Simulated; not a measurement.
**The self-interstitial Al_i (8-fold void) in Al2O3 (R-3c) at charge +3**

Aim: the structure, spin and electronic states of Al_i (8-fold void) in Al2O3 (R-3c) with charge +3. The model is a cell of 80 host atoms with 1 Al put in.

Main program and level: unnamed code; plane-wave PAW DFT, PBEsol; relaxation and single points of a defect supercell at fixed charge in a uniform background.

## (1) The starting structure

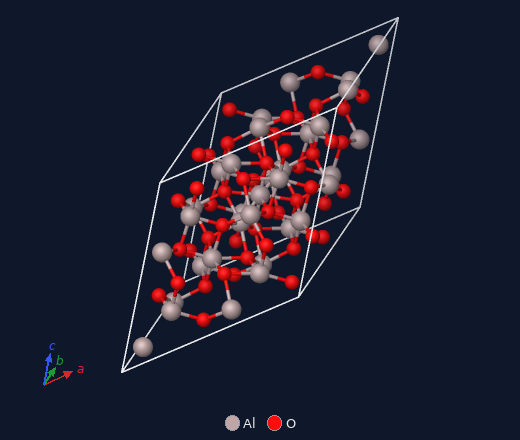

Start, viewed slightly off an axis; aluminium light grey, oxygen red. Bonds to atoms that aren't drawn are left out.

The cell holds 81 atoms: 33 Al and 48 O. Its edges and angles: a = 10.278 Å, b = 10.278 Å, c = 10.278 Å, α = 55.3°, β = 55.3°, γ = 55.3°. It derives from Al2O3 (space group R-3c). Nearest the centre at fractional (0.495, 0.496, 0.009): Al81 at 0.00 Å, Al63 at 1.93 Å, Al12 at 1.93 Å, O47 at 1.93 Å, O10 at 1.93 Å, O59 at 1.98 Å, O28 at 1.98 Å, O75 at 2.04 Å. The cell carries charge +3.

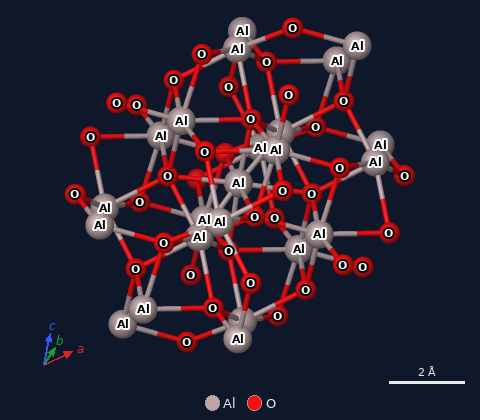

The atoms within 5 Å of the centre.

Structure file:

```xyz
81
Lattice="4.7733 2.7559 8.6752 -4.7733 2.7559 8.6752 0.0000 -5.5117 8.6752" Properties=species:S:1:pos:R:3 pbc="T T T"
Al    0.0000    0.0000    8.4317
Al    0.0000    0.0000   11.0876
Al    0.0000    0.0000    1.9253
Al    0.0000    0.0000    4.5811
O     0.9268   -1.3779    5.4220
O     1.6567    0.1137    7.5908
O    -1.6567   -0.1137    5.4220
O     0.7299    1.4916    5.4220
O    -0.7299   -1.4916    7.5908
O    -0.9268    1.3779    7.5908
Al    0.0000   -2.7559   12.7694
Al    0.0000   -2.7559   15.4252
Al    0.0000   -2.7559    6.2629
Al    0.0000   -2.7559    8.9188
O     0.9268   -4.1338    9.7597
O     1.6567   -2.6422   11.9285
O    -1.6567   -2.8696    9.7597
O     0.7299   -1.2642    9.7597
O    -0.7299   -4.2475   11.9285
O    -0.9268   -1.3779   11.9285
Al   -2.3867    1.3779   12.7694
Al   -2.3867    1.3779   15.4252
Al   -2.3867    1.3779    6.2629
Al   -2.3867    1.3779    8.9188
O    -1.4598    0.0000    9.7597
O    -0.7299    1.4916   11.9285
O    -4.0434    1.2642    9.7597
O    -1.6567    2.8696    9.7597
O    -3.1166   -0.1137   11.9285
O    -3.3135    2.7559   11.9285
Al   -2.3867   -1.3779   17.1070
Al   -2.3867   -1.3779   19.7628
Al   -2.3867   -1.3779   10.6005
Al   -2.3867   -1.3779   13.2564
O    -1.4598   -2.7559   14.0973
O    -0.7299   -1.2642   16.2661
O    -4.0434   -1.4916   14.0973
O    -1.6567    0.1137   14.0973
O    -3.1166   -2.8696   16.2661
O    -3.3135    0.0000   16.2661
Al    2.3867    1.3779   12.7694
Al    2.3867    1.3779   15.4252
Al    2.3867    1.3779    6.2629
Al    2.3867    1.3779    8.9188
O     3.3135    0.0000    9.7597
O     4.0434    1.4916   11.9285
O     0.7299    1.2642    9.7597
O     3.1166    2.8696    9.7597
O     1.6567   -0.1137   11.9285
O     1.4598    2.7559   11.9285
Al    2.3867   -1.3779   17.1070
Al    2.3867   -1.3779   19.7628
Al    2.3867   -1.3779   10.6005
Al    2.3867   -1.3779   13.2564
O     3.3135   -2.7559   14.0973
O     4.0434   -1.2642   16.2661
O     0.7299   -1.4916   14.0973
O     3.1166    0.1137   14.0973
O     1.6567   -2.8696   16.2661
O     1.4598    0.0000   16.2661
Al    0.0000    2.7559   17.1070
Al    0.0000    2.7559   19.7628
Al    0.0000    2.7559   10.6005
Al    0.0000    2.7559   13.2564
O     0.9268    1.3779   14.0973
O     1.6567    2.8696   16.2661
O    -1.6567    2.6422   14.0973
O     0.7299    4.2475   14.0973
O    -0.7299    1.2642   16.2661
O    -0.9268    4.1338   16.2661
Al    0.0000    0.0000   21.4446
Al    0.0000    0.0000   24.1004
Al    0.0000    0.0000   14.9382
Al    0.0000    0.0000   17.5940
O     0.9268   -1.3779   18.4349
O     1.6567    0.1137   20.6037
O    -1.6567   -0.1137   18.4349
O     0.7299    1.4916   18.4349
O    -0.7299   -1.4916   20.6037
O    -0.9268    1.3779   20.6037
Al   -0.0052    2.6795    8.6753
```

Screening for the image-charge correction: ε∞ = (3.29, 3.29, 3.26), ε0 = (9.66, 9.66, 11.75), from a response run on this crystal (DFPT, PBEsol) at that run's own cell.

The cell's shortest repeat is 9.5 Å.

## (2) Relaxation, PBEsol

Each atom starts 0.05 Å or so off its site in a random direction. Forces are taken at one point at (¼, ¼, ¼). The cell holds 3 electrons fewer than the neutral one, with a uniform background that keeps it neutral on the whole.

Input file qp3.relax/input.yaml:

```yaml
crystal:
  lattice:
    - [2.38665266, 1.37793456, 4.33762254]
    - [-2.38665266, 1.37793456, 4.33762254]
    - [0.0, -2.75586912, 4.33762254]
  atoms:
    - { symbol: Al, position: [0.6479532, 0.6479532, 0.6479532] }
    - { symbol: Al, position: [0.8520468, 0.8520468, 0.8520468] }
    - { symbol: Al, position: [0.1479532, 0.1479532, 0.1479532] }
    - { symbol: Al, position: [0.3520468, 0.3520468, 0.3520468] }
    - { symbol: O, position: [0.44416831, 0.05583169, 0.75] }
    - { symbol: O, position: [0.94416831, 0.25, 0.55583169] }
    - { symbol: O, position: [0.05583169, 0.75, 0.44416831] }
    - { symbol: O, position: [0.75, 0.44416831, 0.05583169] }
    - { symbol: O, position: [0.25, 0.55583169, 0.94416831] }
    - { symbol: O, position: [0.55583169, 0.94416831, 0.25] }
  supercell: [2, 2, 2]
  defects:
    - { interstitial: { symbol: Al, position: [0.494839, 0.495925, 0.009237] } }
total_charge: 3
basis:
  ecutwfc: 420
  xc_grid: 2
hamiltonian:
  xc: pbesol
  pseudopotentials: { kind: paw, paw: { folder: soft_1 }, xc_functional: pbe }
kpoints:
  mp_grid: { grid: [1, 1, 1], shift: [0.25, 0.25, 0.25] }
scf:
  occupations: { method: fixed }
  max_iter: 100
output:
  forces: true
  charged_corrections: { epsilon: [3.29, 3.29, 3.26], static_epsilon: [9.66, 9.66, 11.75] }
relax:
  f_tol: 0.02
  max_steps: 80
  random_displacement: { amplitude: 0.05, seed: 5296 }
checkpoint:
  write: "../qp3.relax.run"
  compress: false
  write_wavefunctions: true
  write_every: 100000
```

Run with:

```
> dft run input.yaml --threads 4 --pin off --max-ram 7536MiB --backend cpu --events-out ev --progress --plain --runs-dir out
```

Numbers of over 12 decimals in the logs are rounded to 6 here.

Output:

```text
[... repeated set-up lines and file paths are left out, and long positions are rounded to six places ...]
Engine: dft, aarch64-unknown-linux-gnu
Pseudopotentials: kind: paw
Pseudopotential: Al, paw, valence charge 3, recommended cutoff 420 eV (normal), soft_1/Al.paw
Pseudopotential: O, paw, valence charge 6, recommended cutoff 420 eV (normal), soft_1/O.paw
Functional definition: PBEsol
  exchange = pbesol_x
  correlation = pbesol_c
Crystal: 81 atoms, lattice volume = 684.717 Å³
Basis set: ecut = 420 eV, 13355 PW (Γ), exchange–correlation on 144×144×144 points (8 copies of the dense FFT grid, shifted against one another)
Bands: 273, of which v1, the nominal top of the filled ones, is band 192 counted from 1 (191 counted from 0)
Symmetry: 1 space group operations
k-points: 1
Non-local potential: Al, projectors of the file, l = 0: 2, l = 1: 2, l = 2: 1
Non-local potential: O, projectors of the file, l = 0: 2, l = 1: 2, l = 2: 1
PAW form: soft (Blöchl's): semilocal exchange-correlation on the pseudo side does not see the compensation charge
PAW frozen core: Al, regenerated for the run's functional, and the local potential with it (the file was generated under x = pbe(κ = 0.804, μ = 0.219515), c = pbe(β = 0.066725))
PAW frozen core: O, regenerated for the run's functional, and the local potential with it (the file was generated under x = pbe(κ = 0.804, μ = 0.219515), c = pbe(β = 0.066725))
PAW one-centre angular grid: Al, 110 points (default); XC on 64 Gauss nodes
PAW one-centre angular grid: O, 110 points (default); XC on 64 Gauss nodes
Initial density: superposition of atomic densities (chi_scale 0.1, normalization cell, long waves kept (reshape's long-wave potential 0.23 eV rms))
Initial wavefunctions: pseudopotential atomic-orbital guess
Functional: x = pbesol(κ = 0.804, μ = 0.123457), c = pbesol(β = 0.046)
SCF iter   1: F=—  HF=-44408.980574 eV  |F-HF|=—  |Δ(HF+E_count)|=         —  Δρ=1.33e-1  dr2=1.16e2  ethr=3.10e-3  ⟨swp⟩=4.0  Hψ=840  notcnv=0  defer=79
preconditioner: auto → Resta (q_TF=auto, 2.478 Å⁻¹)  ε∞=3.3  [insulator: Δε(μ)=4.911 eV  Ē_g=18.322 eV  n_scr=174 (ndim 8)  ℏωp=27.8 eV  f_vac=0.000  ε∞_Penn≈3.3]
SCF iter   2: F=—  HF=-44376.770084 eV  |F-HF|=—  |Δ(HF+E_count)|=    3.22e1  Δρ=4.42e-2  dr2=6.83e0  ethr=3.10e-3  ⟨swp⟩=4.0  Hψ=596  notcnv=0  defer=79
SCF iter   3: F=—  HF=-44375.179187 eV  |F-HF|=—  |Δ(HF+E_count)|=    1.59e0  Δρ=2.24e-2  dr2=1.99e0  ethr=1.78e-3  ⟨swp⟩=1.0  Hψ=281  notcnv=0  defer=79
SCF iter   4: F=—  HF=-44374.769276 eV  |F-HF|=—  |Δ(HF+E_count)|=   4.10e-1  Δρ=2.01e-3  dr2=1.72e-2  ethr=5.17e-4  ⟨swp⟩=3.0  Hψ=384  notcnv=0  defer=79
SCF iter   5: F=—  HF=-44374.773886 eV  |F-HF|=—  |Δ(HF+E_count)|=   4.61e-3  Δρ=1.22e-3  dr2=7.10e-3  ethr=4.49e-6  ⟨swp⟩=2.0  Hψ=475  notcnv=0  defer=79
SCF iter   6: F=—  HF=-44374.773821 eV  |F-HF|=—  |Δ(HF+E_count)|=   6.51e-5  Δρ=1.85e-4  dr2=2.36e-4  ethr=1.85e-6  ⟨swp⟩=3.0  Hψ=391  notcnv=0  defer=79
SCF iter   7: F=—  HF=-44374.773936 eV  |F-HF|=—  |Δ(HF+E_count)|=   1.15e-4  Δρ=9.72e-5  dr2=5.01e-5  ethr=6.14e-8  ⟨swp⟩=2.0  Hψ=384  notcnv=0  defer=79
SCF iter   8: F=-44374.773933 eV  HF=-44374.773936 eV  |F-HF|=2.64e-6  |Δ(HF+E_count)|=   8.14e-7  Δρ=3.50e-5  dr2=6.94e-6  ethr=2.60e-9  ⟨swp⟩=3.0  Hψ=875  notcnv=0
SCF 1 converged in 8 iterations: F = -44374.773933 eV  dr2 = 6.94e-6
  greatest PAW one-centre occupation: 0.865 electrons in one spin orbital (limit 2), on the O atom at site 9 (counted from 0), in its partial waves of l = 0
relax step   1: F+E_penalty+E_count = -44374.77393300 eV  Δ(F+E_penalty+E_count) = +0.000e0 eV  max|allowed force component| = 1.618e1 eV/Å  Δτ_max = 0.0000 Å  (8 SCF iters, dr2 threshold 1.00e-5 eV, accepted)
[... the SCF cycles and remarks between the steps are left out from here to the last step ...]
relax step   2: F+E_penalty+E_count = -44382.97974277 eV  Δ(F+E_penalty+E_count) = -8.206e0 eV  max|allowed force component| = 6.770e0 eV/Å  Δτ_max = 0.1967 Å  (6 SCF iters, dr2 threshold 1.00e-4 eV, accepted)
relax step   3: F+E_penalty+E_count = -44386.15925615 eV  Δ(F+E_penalty+E_count) = -3.180e0 eV  max|allowed force component| = 3.215e-1 eV/Å  Δτ_max = 0.1947 Å  (6 SCF iters, dr2 threshold 1.00e-4 eV, accepted)
relax step   4: F+E_penalty+E_count = -44386.17451868 eV  Δ(F+E_penalty+E_count) = -1.526e-2 eV  max|allowed force component| = 1.278e-2 eV/Å  Δτ_max = 0.0262 Å  (5 SCF iters, dr2 threshold 6.46e-6 eV, accepted)
iter 1 solved again at ethr=1.67e-10 eV; its pass at ethr=3.10e-3 eV (dr2=6.42e-7 eV) is discarded
SCF iter   1: F=—  HF=-44386.174514 eV  |F-HF|=—  |Δ(HF+E_count)|=         —  Δρ=1.12e-5  dr2=6.37e-7  ethr=1.67e-10  ⟨swp⟩=1.0  Hψ=622  notcnv=0  defer=79
SCF iter   2: F=—  HF=-44386.174519 eV  |F-HF|=—  |Δ(HF+E_count)|=   4.60e-6  Δρ=3.70e-6  dr2=1.06e-7  ethr=1.66e-10  ⟨swp⟩=2.0  Hψ=366  notcnv=0  defer=79
SCF iter   3: F=-44386.174519 eV  HF=-44386.174519 eV  |F-HF|=5.63e-9  |Δ(HF+E_count)|=   1.53e-8  Δρ=2.19e-6  dr2=3.84e-8  ethr=2.60e-11  ⟨swp⟩=3.0  Hψ=640  notcnv=0
SCF 5 converged in 3 iterations: F = -44386.174519 eV  dr2 = 3.84e-8
relax step   5: F+E_penalty+E_count = -44386.17451892 eV  Δ(F+E_penalty+E_count) = -2.431e-7 eV  max|allowed force component| = 1.274e-2 eV/Å  Δτ_max = 0.0000 Å  (3 SCF iters, accepted)
NSCF: frozen V_eff on 1 k-points
the band table was solved once a step of the walk had ended and its energy, with any forces and stress, was formed, with the checks that follow a solve (1430 applications of the Hamiltonian). They found nothing against the state; [...]
SCF converged after 3 iterations
Free energy (F): -44386.174519 eV
Harris-Foulkes:  -44386.174519 eV  (|F-HF|=5.63e-9)
Internal energy: -44386.174519 eV  (E = F + TS)
E sigma→0 (E₀):  -44386.174519 eV
Fermi energy:    7.667655 eV
--- Per-component energies (eV) ---
  E_band       = 506.327757
  E_kinetic    = 9089.634285
  E_local      = -15651.494791  (includes V_loc(G=0)·N_el)
  E_nonlocal   = 2831.560597
  E_hartree    = 5939.000976
  E_xc         = -4695.287809
  E_vxc        = -5415.009300  (∫ρ·V_xc dr)
  E_paw        = -22633.338682  (= ΣΔE_a)
  E_vpaw       = -2226.402539  (= ΣTr[D̂ρ^β])
  E_aug_tail   = 0.038014  (compensation charges beyond the density's cutoff)
  E_ewald      = -19268.612517
  E_core_change = 2.325409  (= ΣΔE_core)
  E_smearing   = -0.000000  (= −TS)
  E_closure    = 0.000000  (closes the sum)
  E_deformation_potential = 56.766760  (in the stress; not in F)
  Σ components = -44386.174519   (vs F -44386.174519, Δ=0.00e0)
--- Forces (eV/Å), atoms counted from 1 ---
  atom   1  Al     0.00030150     0.00086127     0.00014659
  atom   2  Al    -0.00075616    -0.00175049     0.00456677
  [... 7 atoms left out ...]
  atom  10  O      0.00761303     0.00600615     0.00154615
  [... 1 atom left out ...]
  atom  12  Al    -0.00353994     0.00187517     0.00809926
  [... 15 atoms left out ...]
  atom  28  O      0.01110650    -0.00230061    -0.00158420
  [... 7 atoms left out ...]
  atom  36  O      0.00340914    -0.01029494     0.00255932
  [... 10 atoms left out ...]
  atom  47  O     -0.00012637     0.00684501     0.00254431
  [... 11 atoms left out ...]
  atom  59  O     -0.00628377     0.00266218     0.00129194
  [... 3 atoms left out ...]
  atom  63  Al    -0.00147652     0.00491848    -0.00563855
  [... 11 atoms left out ...]
  atom  75  O     -0.00655566    -0.00583838    -0.00074498
  [... 5 atoms left out ...]
  atom  81  Al     0.00021764     0.00063816    -0.00402235
  max |Σ_I F_I| component: 4.75e-6 eV/Å
--- Charged-cell corrections in eV (Makov–Payne, q = +3.000 e, ε = [9.660, 9.660, 11.750]) ---
  F (periodic)     = -44386.174519  (uncorrected; the corrections below are reported, never added to it)
  E_corr1          = +2.059197  (monopole, q²α_M/2ε̄L, of the cell on which ε is isotropic)
  F Makov-Payne    = -44384.115322  (F + E_corr1; no measured alignment; for a localised charge, not one spread in a band: unchecked)
  no potential alignment in this run, which stands beside a crystal: run the host's input off dft write-host-input, and read the two finished runs by dft place-levels (neither reads a slab, a wire or a sheet, whose cell leaves a vacuum)
--- Band table (eV) ---
  k-point 0: bands = ["-11.6631", "-11.0151", "-10.6481", "-10.5280", [... 265 left out ...] "20.6908", "20.7683", "20.7685", "20.7983"]
--- Relaxed structure (5 steps of the walk, 5 accepted, 0 SCFs on fresh bases) ---
  F+E_penalty+E_count = -44386.17451892 eV   max|allowed force component| = 1.274e-2 eV/Å
  atoms:
    - { symbol: Al, position: [0.318022, 0.318119, 0.332407] }
    - { symbol: Al, position: [0.424045, 0.426928, 0.428539] }
    [... 7 atoms left out ...]
    - { symbol: O, position: [0.295702, 0.464448, 0.115248] }
    [... 1 atom left out ...]
    - { symbol: Al, position: [0.410557, 0.410761, 0.910743] }
    [... 15 atoms left out ...]
    - { symbol: O, position: [0.384141, 0.703799, 0.035327] }
    [... 7 atoms left out ...]
    - { symbol: O, position: [0.464105, 0.615348, 0.795944] }
    [... 10 atoms left out ...]
    - { symbol: O, position: [0.535028, 0.384489, 0.203682] }
    [... 11 atoms left out ...]
    - { symbol: O, position: [0.614980, 0.296071, 0.964350] }
    [... 3 atoms left out ...]
    - { symbol: Al, position: [0.588658, 0.588940, 0.088990] }
    [... 11 atoms left out ...]
    - { symbol: O, position: [0.703445, 0.535382, 0.884421] }
    [... 5 atoms left out ...]
    - { symbol: Al, position: [0.499561, 0.499957, -0.000185] }
```

Wall time 43 s (4 threads of Arm Neoverse V1, shared host); peak memory 1.3 GiB; 2.7 min of CPU time.

Relaxation path:

```tsv
step	energy less that of the first step (eV)	largest force component (eV/Å)
1	0.0000	16.1774
2	-8.2058	6.7702
3	-11.3853	0.3215
4	-11.4006	0.0128
5	-11.4006	0.0127
```

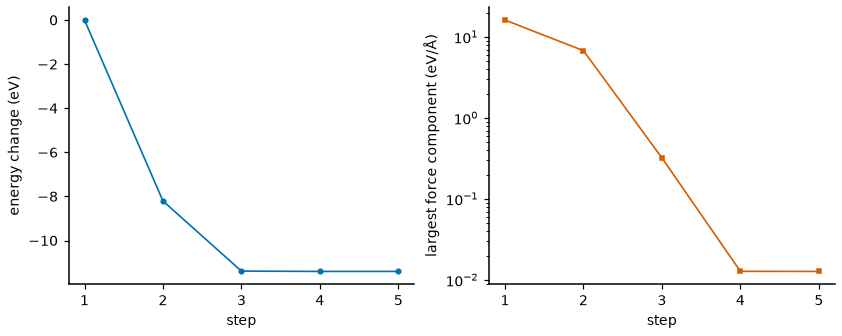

Energy and largest force along the relaxation.

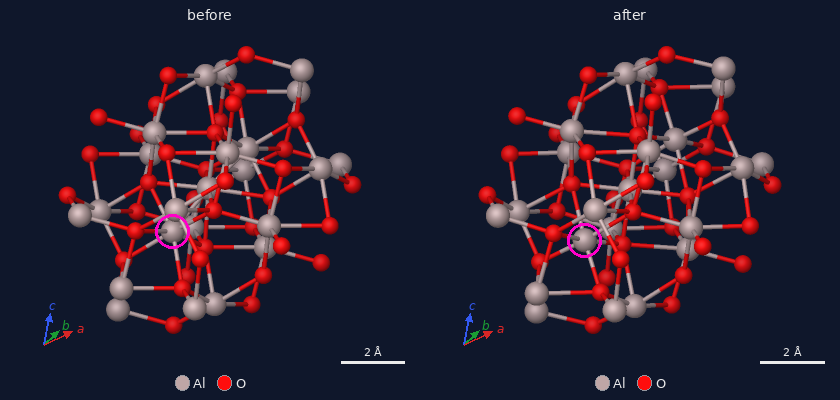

Before and after: the atoms that start within 5 Å of the centre. Al12, which moves most, is ringed if it is among them.

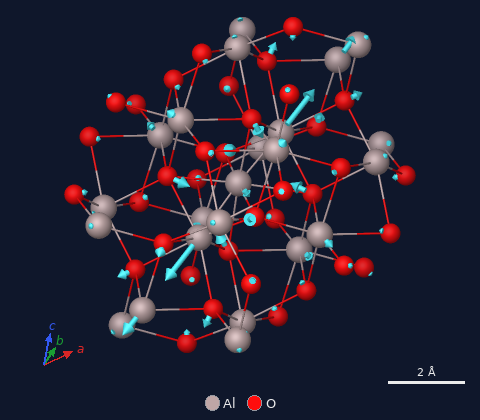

Displacements in the relaxation from the typed sites near the centre, exaggerated, the mean shift taken out; the longest in the cell stands for 0.39 Å.

The atoms that moved most (Å, from the sites as typed, ahead of the random displacement, the mean shift of all atoms taken out):

```tsv
atom	dx	dy	dz	length
Al12	0.000	-0.001	-0.393	0.393
Al63	0.000	-0.001	0.393	0.393
Al64	0.000	-0.001	0.195	0.195
Al11	0.000	-0.001	-0.195	0.195
O36	0.009	-0.148	0.009	0.149
O75	-0.123	-0.083	-0.009	0.149
O28	0.132	-0.066	-0.009	0.148
O59	-0.133	0.065	0.009	0.148
```

The largest force component ends at 0.0127 eV/Å, within the tolerance of 0.02 eV/Å. The energy fell by 11.40 eV, counted from the randomly displaced start.

Neighbours of Al81 at the end:

```tsv
atom	distance (Å)
O47	1.866
O75	1.866
O28	1.866
O36	1.866
O10	1.866
O59	1.866
Al63	2.319
Al12	2.319
```

(Part 1 of 2 ends here.)

[Logs are printed without paths, hosts, clocks, repeated set-up lines and the standing remarks that a program may print on its own settings, such as how far it seeks lower states.]

[Hosts, paths, dates, database ids (printed as entryN), source tags and the programs' standing remarks are cut or masked in the printed files.]

[A defect's name tells the site on which it was built; relaxed atoms can leave that site.]

[For some hosts the program warned that the k-mesh of the response run may be too coarse for force constants and the static dielectric constant; such warnings are not shown here.]
